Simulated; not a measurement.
# Se: single points about a listed cell

Aim: see how energy, forces, stress and gap of Se answer to further strains and shifts, swapped elements, distortions that keep the symmetry, other functionals. Nothing is relaxed unless a step says so.

Method: DFT PBE, scalar-relativistic, plane waves, PAW.

1 further run of the same task is left out (it didn't finish).

### 1 The system as given

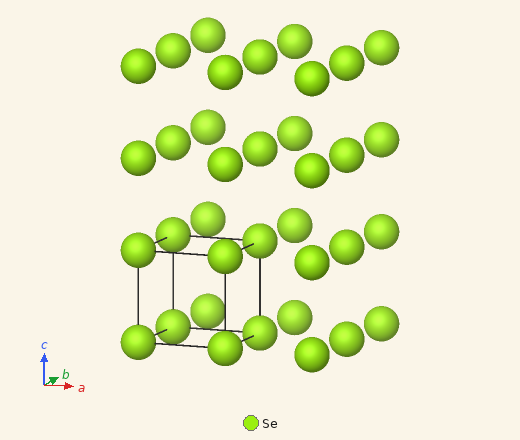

The starting structure, seen slightly off an axis (selenium green). 2×2×3 cells are drawn. Atoms on the faces are drawn again on the opposite ones.

As a file:

```
Se
1.0
     2.81056    0.00000    0.00000
     0.00000    2.81056    0.00000
     0.00000    0.00000    2.81056
Se
1
Direct
  0.00000 0.00000 0.00000
```

The structure comes from the Materials Project (structure only).

### 2 Functional and cell changed: r2SCAN

Against the listed cell: strain xx, yy, zz, yz, xz, xy = +3.9, +3.9, +3.9, +0.0, +0.0, +0.0 %.

input.yaml

```yaml
crystal:
  lattice:
    - [2.9194161258, 0.0, 0.0]
    - [0.0, 2.9194161258, 0.0]
    - [0.0, 0.0, 2.9194161258]
  atoms:
    - { symbol: Se, position: [0.0, 0.0, 0.0] }
basis:
  ecutwfc: 500
kpoints:
  mp_grid: { grid: [14, 14, 14] }
hamiltonian:
  xc: r2scan
scf:
  occupations: { method: gaussian, width: 0.1 }
output:
  forces: true
  stress: true
  eigenvalues: true
```

Started as:

```bash
$ dft run input.yaml --threads 1 --pin off --max-ram 1331MiB --backend cpu --events-out ev --progress --plain --runs-dir out
```

The program printed, cut to the lines that bear on the results:

```text
Warning: RAYON_NUM_THREADS=1 ignored (pool sized by the plan → 1); use --threads N
[...]
Pseudopotentials: kind: paw
Pseudopotential: Se, paw, valence charge 16, recommended cutoff 500 eV (meta_gga), Se.paw
Functional definition: r2SCAN
[...]
Crystal: 1 atoms, lattice volume = 24.882 Å³
Basis set: ecut = 500 eV, 619 PW (Γ), exchange–correlation on 96×96×96 points (64 copies of the dense FFT grid, shifted against one another)
Bands: 12, of which v1, the nominal top of the filled ones, is band 8 counted from 1 (7 counted from 0)
Symmetry: 48 space group operations
Space group: Pm-3m (ITA 221), of the structure as read, at distance tolerance 2.9e-5 Å
k-points: 120 of 2744
[...]
SCF iter   1: F=—  HF=-5477.812146 eV  |F-HF|=—  |Δ(HF+E_count)|=         —  Δρ=2.08e-3  dr2=8.36e-4  dr2_τ=9.89e-4  ethr=1.77e-3  ⟨swp⟩=5.2  Hψ=8604  notcnv=0
[...]
SCF iter   6: F=-5477.814877 eV  HF=-5477.814877 eV  |F-HF|=2.73e-11  |Δ(HF+E_count)|=   8.96e-9  Δρ=7.09e-7  dr2=4.79e-11  dr2_τ=4.73e-12  ethr=6.00e-11  ⟨swp⟩=1.8  Hψ=4167  notcnv=0
[...]
SCF converged after 6 iterations
Free energy (F): -5477.814877 eV
[...]
E sigma→0 (E₀):  -5477.813685 eV
Entropy (-TS):   -0.002384 eV (-2.384 meV/atom)
Fermi energy:    8.008401 eV
[...]
--- Forces (eV/Å), atoms counted from 1 ---
  atom   1  Se     0.00000000     0.00000000    -0.00000000
[...]
--- Stress (GPa, compression-positive) ---
       -6.609568      -0.000000       0.000000
       -0.000000      -6.609568       0.000000
        0.000000       0.000000      -6.609568
  P = ⅓ Tr σ = -6.6096 GPa (-66.096 kbar)
--- Band table (eV; the first three rows and the last of 120) ---
  k-point 0: bands = ["-41.3213", "-41.3213", "-41.3025", "-41.3025", "-41.3025", "-7.9155", "9.2995", "9.2995", "9.2995", "16.1543", "16.4265", "16.4265"]
[...]
```

It took 7.3 s on 1 thread of an x86-64 CPU, shared host; peak memory 0.4 GiB.

### 3 One element swapped, cell strained: Se → Te, first probe

What differs from the listed cell: Te takes all sites of Se, and lengths are scaled by 1.090 as a first guess of the size; strain xx, yy, zz, yz, xz, xy = +2.3, +2.3, +2.3, +0.0, +0.0, +0.0 %.

input.yaml

```yaml
crystal:
  lattice:
    - [3.1329941823, 0.0, 0.0]
    - [0.0, 3.1329941823, 0.0]
    - [0.0, 0.0, 3.1329941823]
  atoms:
    - { symbol: Te, position: [0.0, 0.0, 0.0] }
basis:
  ecutwfc: 420
kpoints:
  mp_grid: { grid: [6, 6, 6] }
hamiltonian:
  xc: pbe
scf:
  occupations: { method: gaussian, width: 0.1 }
output:
  forces: true
  stress: true
  eigenvalues: true
```

Started as:

```bash
$ dft run input.yaml --threads 1 --pin off --max-ram 1331MiB --backend cpu --events-out ev --progress --plain --runs-dir out
```

The program printed, cut to the lines that bear on the results:

```text
[...]
SCF converged after 6 iterations
Free energy (F): -6979.771029 eV
[...]
E sigma→0 (E₀):  -6979.768330 eV
Entropy (-TS):   -0.005398 eV (-5.398 meV/atom)
Fermi energy:    10.392713 eV
[...]
--- Forces (eV/Å), atoms counted from 1 ---
  atom   1  Te    -0.00000000     0.00000000     0.00000000
[...]
--- Stress (GPa, compression-positive) ---
        3.115232       0.000000       0.000000
        0.000000       3.115232       0.000000
        0.000000       0.000000       3.115232
  P = ⅓ Tr σ = 3.1152 GPa (31.152 kbar)
--- Band table (eV; the first three rows and the last of 20) ---
  k-point 0: bands = ["-27.1590", "-27.1590", "-27.0845", "-27.0845", "-27.0845", "-3.7320", "11.6168", "11.6168", "11.6168", "16.4403", "16.4403", "17.1181"]
[...]
```

Wall time 1.2 s (1 thread of an x86-64 CPU, shared host); peak memory 0.29 GiB.

### 4 Substitution of an element, cell strained: Se → Te

Edit input.yaml of step 3 so:

```diff
@@ -10,3 +10,3 @@
 kpoints:
-  mp_grid: { grid: [6, 6, 6] }
+  mp_grid: { grid: [14, 14, 14] }
 hamiltonian:
```

Started as:

```bash
$ dft run input.yaml --threads 1 --pin off --max-ram 1331MiB --backend cpu --events-out ev --progress --plain --runs-dir out
```

The program printed, cut to the lines that bear on the results:

```text
Warning: RAYON_NUM_THREADS=1 ignored (pool sized by the plan → 1); use --threads N
[...]
[... 1 set-up line as earlier in the session ...]
Pseudopotential: Te, paw, valence charge 16, recommended cutoff 420 eV (normal), Te.paw
Functional definition: PBE
[...]
Crystal: 1 atoms, lattice volume = 30.752 Å³
Basis set: ecut = 420 eV, 619 PW (Γ), exchange–correlation on 48×48×48 points (8 copies of the dense FFT grid, shifted against one another)
Bands: 12, of which v1, the nominal top of the filled ones, is band 8 counted from 1 (7 counted from 0)
[... 1 set-up line as earlier in the session ...]
Space group: Pm-3m (ITA 221), of the structure as read, at distance tolerance 3.1e-5 Å
k-points: 120 of 2744
[...]
SCF iter   1: F=—  HF=-6979.899149 eV  |F-HF|=—  |Δ(HF+E_count)|=         —  Δρ=7.75e-4  dr2=2.17e-4  ethr=1.77e-3  ⟨swp⟩=5.2  Hψ=8685  notcnv=0
[...]
SCF iter   6: F=-6979.898686 eV  HF=-6979.898686 eV  |F-HF|=4.00e-11  |Δ(HF+E_count)|=   4.39e-8  Δρ=3.72e-7  dr2=5.44e-11  ethr=4.22e-11  ⟨swp⟩=3.4  Hψ=6642  notcnv=0
[...]
SCF converged after 6 iterations
Free energy (F): -6979.898686 eV
[...]
E sigma→0 (E₀):  -6979.897194 eV
Entropy (-TS):   -0.002984 eV (-2.984 meV/atom)
Fermi energy:    10.376389 eV
[...]
--- Forces (eV/Å), atoms counted from 1 ---
  atom   1  Te    -0.00000000    -0.00000000     0.00000000
[...]
--- Stress (GPa, compression-positive) ---
        3.660858       0.000000       0.000000
       -0.000000       3.660858       0.000000
        0.000000       0.000000       3.660858
  P = ⅓ Tr σ = 3.6609 GPa (36.609 kbar)
--- Band table (eV; the first three rows and the last of 120) ---
  k-point 0: bands = ["-27.1297", "-27.1297", "-27.0555", "-27.0555", "-27.0555", "-3.7218", "11.6272", "11.6272", "11.6272", "16.4443", "16.4443", "17.1192"]
[...]
```

Wall time 4.4 s (1 thread of an x86-64 CPU, shared host); peak memory 0.34 GiB.

### 5 A distortion that keeps the symmetry

Against the listed cell: strain xx, yy, zz, yz, xz, xy = +4.1, +4.1, +4.1, +0.0, +0.0, +0.0 %.

input.yaml

```yaml
crystal:
  lattice:
    - [2.9271170684, 0.0, 0.0]
    - [0.0, 2.9271170684, 0.0]
    - [0.0, 0.0, 2.9271170684]
  atoms:
    - { symbol: Se, position: [0.0, 0.0, 0.0] }
basis:
  ecutwfc: 420
kpoints:
  mp_grid: { grid: [14, 14, 14] }
hamiltonian:
  xc: pbe
scf:
  occupations: { method: gaussian, width: 0.1 }
output:
  forces: true
  stress: true
  eigenvalues: true
```

Started as:

```bash
$ dft run input.yaml --threads 1 --pin off --max-ram 1331MiB --backend cpu --events-out ev --progress --plain --runs-dir out
```

The program printed, cut to the lines that bear on the results:

```text
Warning: RAYON_NUM_THREADS=1 ignored (pool sized by the plan → 1); use --threads N
[...]
[... 1 set-up line as earlier in the session ...]
Pseudopotential: Se, paw, valence charge 16, recommended cutoff 420 eV (normal), Se.paw
[... 1 set-up line as earlier in the session ...]
[...]
Crystal: 1 atoms, lattice volume = 25.080 Å³
Basis set: ecut = 420 eV, 461 PW (Γ), exchange–correlation on 40×40×40 points (8 copies of the dense FFT grid, shifted against one another)
Bands: 12, of which v1, the nominal top of the filled ones, is band 8 counted from 1 (7 counted from 0)
[... 2 set-up lines as earlier in the session ...]
k-points: 120 of 2744
[...]
SCF iter   1: F=—  HF=-5468.861539 eV  |F-HF|=—  |Δ(HF+E_count)|=         —  Δρ=1.06e-3  dr2=2.18e-4  ethr=1.77e-3  ⟨swp⟩=5.2  Hψ=8636  notcnv=0
[...]
SCF iter   6: F=-5468.861768 eV  HF=-5468.861768 eV  |F-HF|=8.73e-11  |Δ(HF+E_count)|=   7.06e-8  Δρ=2.58e-6  dr2=1.42e-9  ethr=6.25e-10  ⟨swp⟩=3.5  Hψ=5776  notcnv=0
[...]
SCF converged after 6 iterations
Free energy (F): -5468.861768 eV
[...]
E sigma→0 (E₀):  -5468.860564 eV
Entropy (-TS):   -0.002408 eV (-2.408 meV/atom)
Fermi energy:    8.081232 eV
[...]
--- Forces (eV/Å), atoms counted from 1 ---
  atom   1  Se     0.00000000    -0.00000000    -0.00000000
[...]
--- Stress (GPa, compression-positive) ---
       -5.704237      -0.000000       0.000000
        0.000000      -5.704237       0.000000
        0.000000       0.000000      -5.704237
  P = ⅓ Tr σ = -5.7042 GPa (-57.042 kbar)
--- Band table (eV; the first three rows and the last of 120) ---
  k-point 0: bands = ["-40.2872", "-40.2872", "-40.2731", "-40.2731", "-40.2731", "-7.0955", "9.3152", "9.3152", "9.3152", "15.4189", "16.0623", "16.0623"]
[...]
```

Wall time 3.6 s (1 thread of an x86-64 CPU, shared host); peak memory 0.33 GiB.

### 6 Changing settings: mp_grid.grid [5, 5, 5], occupations.method methfessel_paxton, occupations.width 0.2, scf.algorithm direct_min

input.yaml

```yaml
crystal:
  lattice:
    - [2.9271170684, 0.0, 0.0]
    - [0.0, 2.9271170684, 0.0]
    - [0.0, 0.0, 2.9271170684]
  atoms:
    - { symbol: Se, position: [0.0, 0.0, 0.0] }
basis:
  ecutwfc: 420
kpoints:
  mp_grid: { grid: [5, 5, 5] }
hamiltonian:
  xc: pbe
scf:
  occupations: { method: methfessel_paxton, width: 0.2 }
  algorithm: direct_min
output:
  forces: true
  eigenvalues: true
  stress: true
```

Started as:

```bash
$ dft run input.yaml --threads 1 --pin off --max-ram 1331MiB --backend cpu --events-out ev --progress --plain --runs-dir out
```

The program printed, cut to the lines that bear on the results:

```text
Warning: RAYON_NUM_THREADS=1 ignored (pool sized by the plan → 1); use --threads N
[...]
[... 3 set-up lines as earlier in the session ...]
[...]
Crystal: 1 atoms, lattice volume = 25.080 Å³
Basis set: ecut = 420 eV, 461 PW (Γ), exchange–correlation on 40×40×40 points (8 copies of the dense FFT grid, shifted against one another)
Bands: 12, of which v1, the nominal top of the filled ones, is band 8 counted from 1 (7 counted from 0)
[... 2 set-up lines as earlier in the session ...]
k-points: 10 of 125
[...]
SCF iter   1: F=—  HF=-5468.654601 eV  |F-HF|=—  |Δ(HF+E_count)|=         —  Δρ=6.74e-4  dr2=2.48e-5  ethr=1.77e-3  ⟨swp⟩=7.2  Hψ=504  notcnv=0
[...]
SCF converged after 8 iterations
Stability not checked: this state was not tested for a lower state beside it, because cold or Methfessel-Paxton smearing, or corrected tetrahedra, fill the levels in a way that the test cannot read (fill_not_monotonic; see scf.lower_state_search)
Free energy (F): -5468.634269 eV
[...]
E sigma→0 (E₀):  -5468.630161 eV
Entropy (-TS):   -0.016431 eV (-16.431 meV/atom)
Fermi energy:    7.701029 eV
[...]
--- Forces (eV/Å), atoms counted from 1 ---
  atom   1  Se     0.00000000     0.00000000     0.00000000
[...]
--- Stress (GPa, compression-positive) ---
       -5.230899      -0.000000       0.000000
        0.000000      -5.230899       0.000000
        0.000000       0.000000      -5.230899
  P = ⅓ Tr σ = -5.2309 GPa (-52.309 kbar)
--- Band table (eV; the first three rows and the last of 10) ---
  k-point 0: bands = ["-40.3046", "-40.3046", "-40.2903", "-40.2903", "-40.2903", "-7.1043", "9.3059", "9.3059", "9.3059", "15.4107", "16.0595", "16.0595"]
[...]
```

It took 1.7 s on 1 thread of an x86-64 CPU, shared host; peak memory 0.27 GiB.

```tsv
run	ending	energy change	pressure (GPa)	gap (eV)	force (eV/Å)	cycles	time
step 5	converged	0	-5.7	0.00	0.00	6	3.6 s
variant	converged	+230.4 meV/atom (σ→0)	-5.2	0.00	0.00	8	1.7 s
```

Changing the k-point mesh, smearing and solver moves the energy by +230.4 meV/atom (σ→0 values), and the pressure goes from -5.7 to -5.2 GPa. More than one kind of setting changed, and this run alone doesn't tell their shares apart. Cost: 8 SCF cycles against 6, 1.7 s against 3.6 s. The variant is not converged in its settings.

[end of part 1 of 2]
